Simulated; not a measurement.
# TiO2: lattice vibrations and screening, part 2 of 4

This session takes TiO2 and sets out to find the equilibrium cell, tighten the relaxation for response calculations and get the zone-centre modes.

DFT PBE, scalar-relativistic, plane waves, PAW. Earlier steps stand in the parts before.

## Step 4: The relaxation

input.yaml reads:

```yaml
crystal:
  lattice:
    - [5.1687814369, 0.0, 0.0]
    - [0.0, 9.255216521, 0.0]
    - [0.0, 0.0, 5.500963397]
  atoms:
    - { symbol: Ti, position: [0.1379388967, 0.1289874955, 0.9080144737] }
    - { symbol: Ti, position: [0.6379388967, 0.3710125045, 0.0919855263] }
    - { symbol: Ti, position: [0.8620611033, 0.6289874955, 0.5919855263] }
    - { symbol: Ti, position: [0.3620611033, 0.8710125045, 0.4080144737] }
    - { symbol: Ti, position: [0.8620611033, 0.8710125045, 0.0919855263] }
    - { symbol: Ti, position: [0.3620611033, 0.6289874955, 0.9080144737] }
    - { symbol: Ti, position: [0.1379388967, 0.3710125045, 0.4080144737] }
    - { symbol: Ti, position: [0.6379388967, 0.1289874955, 0.5919855263] }
    - { symbol: O, position: [0.4640065835, 0.2298050163, 0.8917829263] }
    - { symbol: O, position: [0.9640065835, 0.2701949837, 0.1082170737] }
    - { symbol: O, position: [0.5359934165, 0.7298050163, 0.6082170737] }
    - { symbol: O, position: [0.0359934165, 0.7701949837, 0.3917829263] }
    - { symbol: O, position: [0.5359934165, 0.7701949837, 0.1082170737] }
    - { symbol: O, position: [0.0359934165, 0.7298050163, 0.8917829263] }
    - { symbol: O, position: [0.4640065835, 0.2701949837, 0.3917829263] }
    - { symbol: O, position: [0.9640065835, 0.2298050163, 0.6082170737] }
    - { symbol: O, position: [0.8169388972, 0.0101580137, 0.8516455065] }
    - { symbol: O, position: [0.3169388972, 0.4898419863, 0.1483544935] }
    - { symbol: O, position: [0.1830611028, 0.5101580137, 0.6483544935] }
    - { symbol: O, position: [0.6830611028, 0.9898419863, 0.3516455065] }
    - { symbol: O, position: [0.1830611028, 0.9898419863, 0.1483544935] }
    - { symbol: O, position: [0.6830611028, 0.5101580137, 0.8516455065] }
    - { symbol: O, position: [0.8169388972, 0.4898419863, 0.3516455065] }
    - { symbol: O, position: [0.3169388972, 0.0101580137, 0.6483544935] }
basis:
  ecutwfc: 420
kpoints:
  mp_grid: { grid: [6, 4, 6] }
hamiltonian:
  xc: pbe
scf:
  occupations: { method: gaussian, width: 0.02 }
output:
  forces: true
  stress: true
  eigenvalues: true
  write_density: true
  write_potential: true
  elf: true
  volumetric_format: npy
relax:
  adjacent_minimum: "off"
  f_tol: 0.005
  max_steps: 80
  cell: { stress_tol: 0.05 }
```

Started as:

```bash
$ dft run input.yaml --threads 8 --pin off --max-ram 22528MiB --backend cpu --events-out ev --progress --plain --runs-dir out
```

Output:

```text
Warning: RAYON_NUM_THREADS=8 ignored (pool sized by the plan → 8); use --threads N
Engine: dft, x86_64-unknown-linux-gnu
Pseudopotentials: kind: paw
Pseudopotential: Ti, paw, valence charge 12, recommended cutoff 420 eV (normal), Ti.paw
Pseudopotential: O, paw, valence charge 6, recommended cutoff 420 eV (normal), O.paw
Functional definition: PBE
  parameter kappa = 0.804
  parameter beta = 0.06672455060314922
  exchange = pbe_x(kappa = kappa, mu = beta*pi^2/3)
  correlation = pbe_c(beta = beta)
Crystal: 24 atoms, lattice volume = 263.156 Å³
Basis set: ecut = 420 eV, 5137 PW (Γ), exchange–correlation on 72×128×80 points (8 copies of the dense FFT grid, shifted against one another)
Bands: 120, of which v1, the nominal top of the filled ones, is band 96 counted from 1 (95 counted from 0)
Symmetry: 8 space group operations
Space group: Pbca (ITA 61), of the structure as read, at distance tolerance 6.4e-5 Å
k-points: 48 of 144
Non-local potential: Ti, projectors of the file, l = 0: 3, l = 1: 2, l = 2: 3, l = 3: 1
Non-local potential: O, projectors of the file, l = 0: 2, l = 1: 2, l = 2: 1
PAW form: soft (Blöchl's): semilocal exchange-correlation on the pseudo side does not see the compensation charge
PAW one-centre angular grid: Ti, 590 points (default); XC on 64 Gauss nodes
PAW one-centre angular grid: O, 110 points (default); XC on 64 Gauss nodes
Initial density: superposition of atomic densities (neutral atoms: chi_scale 0, normalization atom), corrected by the library's trained network
Initial wavefunctions: pseudopotential atomic-orbital guess
Functional: x = pbe(κ = 0.804, μ = 0.2195149727645171), c = pbe(β = 0.06672455060314922)
SCF iter   1: F=—  HF=-29109.638792 eV  |F-HF|=—  |Δ(HF+E_count)|=         —  Δρ=3.64e-3  dr2=1.34e-2  ethr=1.77e-3  ⟨swp⟩=5.0  Hψ=21351  notcnv=0  defer=93
preconditioner: auto → Resta (q_TF=auto, 2.589 Å⁻¹)  ε∞=8.5  [insulator: Δε(μ)=2.375 eV  Ē_g=9.477 eV  σ=0.020 eV  W_gap=1.00  n_scr=70 (ndim 8)  ℏωp=25.9 eV  f_vac=0.044  D(μ)=0.00/eV (n_scr^D=0)  ε∞_Penn≈8.5]
SCF iter   2: F=—  HF=-29109.641920 eV  |F-HF|=—  |Δ(HF+E_count)|=   3.13e-3  Δρ=1.95e-3  dr2=3.69e-3  ethr=6.99e-6  ⟨swp⟩=2.8  Hψ=11100  notcnv=0  defer=743
SCF iter   3: F=—  HF=-29109.643279 eV  |F-HF|=—  |Δ(HF+E_count)|=   1.36e-3  Δρ=9.99e-4  dr2=1.32e-3  ethr=1.92e-6  ⟨swp⟩=2.0  Hψ=7769  notcnv=0  defer=743
SCF iter   4: F=—  HF=-29109.643801 eV  |F-HF|=—  |Δ(HF+E_count)|=   5.22e-4  Δρ=1.72e-4  dr2=7.22e-5  ethr=6.86e-7  ⟨swp⟩=2.0  Hψ=7324  notcnv=0  defer=743
SCF iter   5: F=—  HF=-29109.644321 eV  |F-HF|=—  |Δ(HF+E_count)|=   5.20e-4  Δρ=1.04e-4  dr2=2.27e-5  ethr=3.76e-8  ⟨swp⟩=2.0  Hψ=7995  notcnv=0  defer=743
SCF iter   6: F=—  HF=-29109.644328 eV  |F-HF|=—  |Δ(HF+E_count)|=   7.18e-6  Δρ=4.06e-5  dr2=3.93e-6  ethr=1.18e-8  ⟨swp⟩=2.0  Hψ=7230  notcnv=0  defer=743
SCF iter   7: F=—  HF=-29109.644330 eV  |F-HF|=—  |Δ(HF+E_count)|=   2.26e-6  Δρ=1.07e-5  dr2=4.05e-7  ethr=2.05e-9  ⟨swp⟩=2.0  Hψ=7281  notcnv=0  defer=743
SCF iter   8: F=-29109.644331 eV  HF=-29109.644331 eV  |F-HF|=1.52e-8  |Δ(HF+E_count)|=   3.02e-7  Δρ=2.48e-6  dr2=2.64e-8  ethr=5.21e-11  ⟨swp⟩=13.0  Hψ=38553  notcnv=0
SCF 1 converged in 8 iterations: F = -29109.644331 eV  dr2 = 2.64e-8
relax step   1: F+E_penalty+E_count = -29109.64433066 eV  Δ(F+E_penalty+E_count) = +0.000e0 eV  max|allowed force component| = 4.742e-3 eV/Å  Δτ_max = 0.0000 Å  P = +0.209 GPa  Ω = 263.156 Å³  (8 SCF iters, dr2 threshold 1.00e-7 eV, accepted)
[... 13 lines left out ...]
relax step   2: F+E_penalty+E_count = -29109.64365175 eV  Δ(F+E_penalty+E_count) = +6.789e-4 eV  max|allowed force component| = 2.796e-3 eV/Å  Δτ_max = 0.0006 Å  P = +0.053 GPa  Ω = 263.350 Å³  energy of the carried Pulay correction = -8.501e-4 eV  (6 SCF iters, dr2 threshold 1.28e-7 eV, accepted)
[... 10 lines left out ...]
relax step   3: F+E_penalty+E_count = -29109.64334384 eV  Δ(F+E_penalty+E_count) = +3.079e-4 eV  max|allowed force component| = 2.999e-3 eV/Å  Δτ_max = 0.0002 Å  P = -0.005 GPa  Ω = 263.424 Å³  energy of the carried Pulay correction = -1.175e-3 eV  (6 SCF iters, dr2 threshold 8.18e-9 eV, accepted)
[... 8 lines left out ...]
relax step   4: F+E_penalty+E_count = -29109.64447769 eV  Δ(F+E_penalty+E_count) = -1.134e-3 eV  max|allowed force component| = 2.998e-3 eV/Å  Δτ_max = 0.0000 Å  P = +0.003 GPa  Ω = 263.424 Å³  stress off target by 1.11e-2 GPa  SCF on the basis re-selected at this cell (its energy is not comparable with the rows above)  (5 SCF iters)
basis re-selected at this cell: Δ(F+E_penalty+E_count) = -1.134e-3 eV, ΔP = +0.008 GPa vs the last step (what re-selecting the basis moved, of the pressure what is left beyond the Pulay correction that the steps carried, after the strain that the cell walked since its last selection, with what the two solves' SCF thresholds leave and, on support functions, any second-order correction that the steps lacked; it is no measure of the basis error at this ecutwfc). This SCF's stress stands 1.11e-2 GPa from its target on what of the cell is left free (relax.cell.stress_tol is 5.00e-2 GPa) and its largest allowed force component is 3.00e-3 eV/Å (relax.f_tol is 5.00e-3 eV/Å): within both
SCF converged after 5 iterations
Free energy (F): -29109.644478 eV
Harris-Foulkes:  -29109.644478 eV  (|F-HF|=6.55e-11)
Internal energy: -29109.644478 eV  (E = F + TS)
E sigma→0 (E₀):  -29109.644478 eV
Fermi energy:    9.142578 eV
--- Per-component energies (eV) ---
  E_band       = -1712.963663
  E_kinetic    = 4978.239320
  E_local      = -13156.981590  (includes V_loc(G=0)·N_el)
  E_nonlocal   = 786.718549
  E_hartree    = 5036.884763
  E_xc         = -1968.218098
  E_vxc        = -2492.353722  (∫ρ·V_xc dr)
  E_paw        = -10887.277707  (= ΣΔE_a)
  E_vpaw       = -1902.396751  (= ΣTr[D̂ρ^β])
  E_aug_tail   = 0.040196  (compensation charges beyond the density's cutoff)
  E_ewald      = -13899.049911
  E_smearing   = -0.000000  (= −TS)
  E_closure    = 0.000000  (closes the sum)
  Σ components = -29109.644478   (vs F -29109.644478, Δ=0.00e0)
--- Forces (eV/Å), atoms counted from 1 ---
  atom   1  Ti    -0.00215193    -0.00005508     0.00299771
  atom   2  Ti    -0.00215193     0.00005508    -0.00299771
  atom   3  Ti     0.00215193    -0.00005508    -0.00299771
  atom   4  Ti     0.00215193     0.00005508     0.00299771
  atom   5  Ti     0.00215193     0.00005508    -0.00299771
  atom   6  Ti     0.00215193    -0.00005508     0.00299771
  atom   7  Ti    -0.00215193     0.00005508     0.00299771
  atom   8  Ti    -0.00215193    -0.00005508    -0.00299771
  atom   9  O      0.00053706     0.00032604     0.00030953
  atom  10  O      0.00053706    -0.00032604    -0.00030953
  atom  11  O     -0.00053706     0.00032604    -0.00030953
  atom  12  O     -0.00053706    -0.00032604     0.00030953
  atom  13  O     -0.00053706    -0.00032604    -0.00030953
  atom  14  O     -0.00053706     0.00032604     0.00030953
  atom  15  O      0.00053706    -0.00032604     0.00030953
  atom  16  O      0.00053706     0.00032604    -0.00030953
  atom  17  O      0.00141547    -0.00070484     0.00178690
  atom  18  O      0.00141547     0.00070484    -0.00178690
  atom  19  O     -0.00141547    -0.00070484    -0.00178690
  atom  20  O     -0.00141547     0.00070484     0.00178690
  atom  21  O     -0.00141547     0.00070484    -0.00178690
  atom  22  O     -0.00141547    -0.00070484     0.00178690
  atom  23  O      0.00141547     0.00070484     0.00178690
  atom  24  O      0.00141547    -0.00070484    -0.00178690
  max |Σ_I F_I| component: 1.73e-18 eV/Å
--- Stress (GPa, compression-positive) ---
        0.001600       0.000000       0.000000
        0.000000      -0.002249       0.000000
        0.000000       0.000000       0.011116
  P = ⅓ Tr σ = 0.0035 GPa (0.035 kbar)
--- Band table (eV; the first three rows and the last of 48) ---
  k-point 0: bands = ["-48.5100", "-48.5012", "-48.4877", "-48.4827", "-48.4822", "-48.4790", "-48.4638", "-48.4634", "-24.9448", "-24.9202", "-24.9095", "-24.9001", "-24.8944", "-24.8334", "-24.8293", "-24.7921", "-24.7743", "-24.7527", "-24.7504", "-24.7455", "-24.7340", "-24.7258", "-24.7212", "-24.6970", "-24.6811", "-24.6742", "-24.6740", "-24.6429", "-24.6421", "-24.6414", "-24.6341", "-24.6323", "-9.7340", "-9.0680", "-9.0380", "-8.6957", "-8.4967", "-8.4595", "-8.4319", "-8.4231", "-8.3517", "-8.3408", "-8.2573", "-8.2530", "-8.2290", "-8.1574", "-8.0818", "-8.0023", "3.1911", "3.2233", "3.5084", "3.5939", "3.6902", "3.6956", "3.8068", "3.8508", "3.8720", "4.0895", "4.1257", "4.1413", "4.1922", "4.2294", "4.2593", "4.5199", "4.6063", "4.6123", "4.6987", "4.7432", "4.9808", "5.0183", "5.3659", "5.3927", "5.4872", "5.6193", "5.7448", "5.8977", "5.9127", "5.9424", "6.0022", "6.2873", "6.3329", "6.5382", "6.5899", "6.7305", "6.7795", "6.9588", "7.1894", "7.2203", "7.2309", "7.2604", "7.2939", "7.3584", "7.4914", "7.7242", "7.7623", "7.9469", "10.3383", "10.6454", "10.7987", "10.8017", "10.8662", "10.9020", "10.9811", "11.0384", "11.1529", "11.1915", "11.2273", "11.2799", "11.5326", "11.5463", "11.5618", "11.5778", "11.6797", "11.8212", "11.8971", "11.9317", "11.9393", "11.9917", "12.5110", "12.5470"]
[... 3 lines left out ...]
--- Relaxed structure (3 steps of the walk, 3 accepted, 1 SCFs on fresh bases) ---
  F+E_penalty+E_count = -29109.64447769 eV   max|allowed force component| = 2.998e-3 eV/Å   (the final SCF, on the basis selected at the relaxed cell)
  cell:  # Å, volume = 263.4243 Å³
    - [5.170231223835156, 0.0, 0.0]
    - [0.0, 9.257811871519042, 0.0]
    - [0.0, 0.0, 5.503481155905452]
  atoms:
    - { symbol: Ti, position: [0.13796408711174157, 0.12896982475331623, 0.9080593803388203] }
    - { symbol: Ti, position: [0.6379640871117416, 0.37103017524668386, 0.09194061966117953] }
    - { symbol: Ti, position: [0.8620359128882583, 0.6289698247533162, 0.5919406196611795] }
    - { symbol: Ti, position: [0.3620359128882584, 0.8710301752466839, 0.40805938033882033] }
    - { symbol: Ti, position: [0.8620359128882583, 0.8710301752466839, 0.09194061966117953] }
    - { symbol: Ti, position: [0.3620359128882584, 0.6289698247533162, 0.9080593803388203] }
    - { symbol: Ti, position: [0.13796408711174157, 0.37103017524668386, 0.40805938033882033] }
    - { symbol: Ti, position: [0.6379640871117416, 0.12896982475331623, 0.5919406196611795] }
    - { symbol: O, position: [0.46408340939536075, 0.229760517902458, 0.8917918804540224] }
    - { symbol: O, position: [0.9640834093953607, 0.27023948209754206, 0.10820811954597746] }
    - { symbol: O, position: [0.5359165906046394, 0.7297605179024581, 0.6082081195459774] }
    - { symbol: O, position: [0.03591659060463932, 0.770239482097542, 0.39179188045402236] }
    - { symbol: O, position: [0.5359165906046394, 0.770239482097542, 0.10820811954597746] }
    - { symbol: O, position: [0.03591659060463932, 0.7297605179024581, 0.8917918804540224] }
    - { symbol: O, position: [0.46408340939536075, 0.27023948209754206, 0.39179188045402236] }
    - { symbol: O, position: [0.9640834093953607, 0.229760517902458, 0.6082081195459774] }
    - { symbol: O, position: [0.8169749952898793, 0.010182091565782696, 0.8516888759852987] }
    - { symbol: O, position: [0.31697499528987905, 0.48981790843421724, 0.14831112401470112] }
    - { symbol: O, position: [0.18302500471012093, 0.5101820915657829, 0.6483111240147009] }
    - { symbol: O, position: [0.6830250047101208, 0.9898179084342174, 0.35168887598529874] }
    - { symbol: O, position: [0.18302500471012093, 0.9898179084342174, 0.14831112401470112] }
    - { symbol: O, position: [0.6830250047101208, 0.5101820915657829, 0.8516888759852987] }
    - { symbol: O, position: [0.8169749952898793, 0.48981790843421724, 0.35168887598529874] }
    - { symbol: O, position: [0.31697499528987905, 0.010182091565782696, 0.6483111240147009] }
```

Run time: 57 s. Hardware: 8 threads of Intel Xeon Platinum 8488C (Sapphire Rapids), shared host; peak memory 2.3 GiB.

Step by step:

```csv
step,energy from step 1 (eV/cell),largest force component (eV/Å),pressure (GPa),volume (Å³)
1,0.0000,0.0047,0.21,263.16
2,0.0007,0.0028,0.05,263.35
3,0.0010,0.0030,0.00,263.42
4,-0.0001,0.0030,0.00,263.42
```

Step 1 is the start. Step 4 repeats the geometry before it on a plane-wave basis chosen anew for that cell, so its energy need not be comparable with the rows above.

|  | before | after | change |
| --- | --- | --- | --- |
| a (Å) | 5.169 | 5.170 | 0.0 % |
| b (Å) | 9.255 | 9.258 | 0.0 % |
| c (Å) | 5.501 | 5.503 | 0.0 % |
| volume (Å³/atom) | 10.96 | 10.98 | +0.1 % |
| shortest distance (Å) | 1.860 | 1.861 | 0.0 % |
| space group (0.01 Å) | Pbca | Pbca | same |

The run keeps the 8 symmetry operations of the start, so it could not have lowered the symmetry.

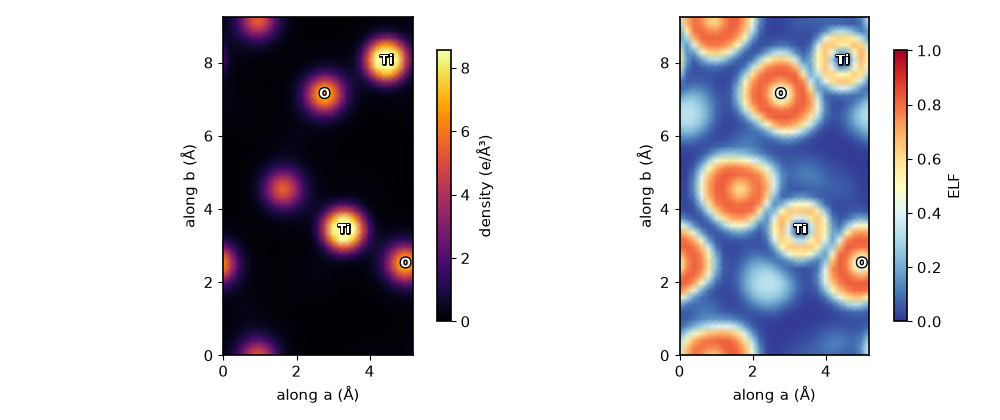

Density (left) and ELF (right) in a lattice plane of the grid's cell (edges 5.17 and 9.26 Å, at 0.092 of the third edge), which holds Ti and O. Only atoms in the plane are labelled; the density scale stops at 8.55 e/Å³. Both are smooth fields of the valence electrons: close to the nuclei they are not physical.

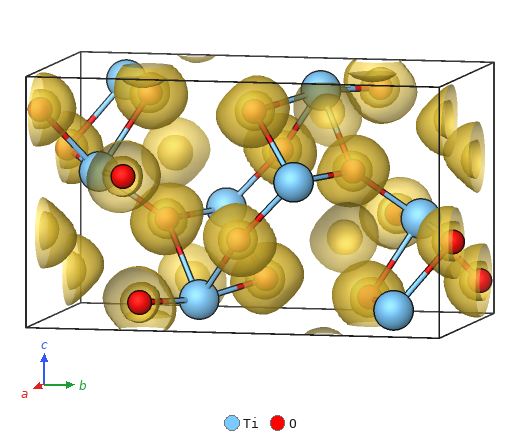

Surface of ELF = 0.77, drawn in one cell.

The highest ELF values outside the cores: 0.84 in the shell around O, 0.6 Å from O; 0.83 beside O, off the lines to its neighbours, 0.7 Å from O.

(Part 2 of 4 ends here.)
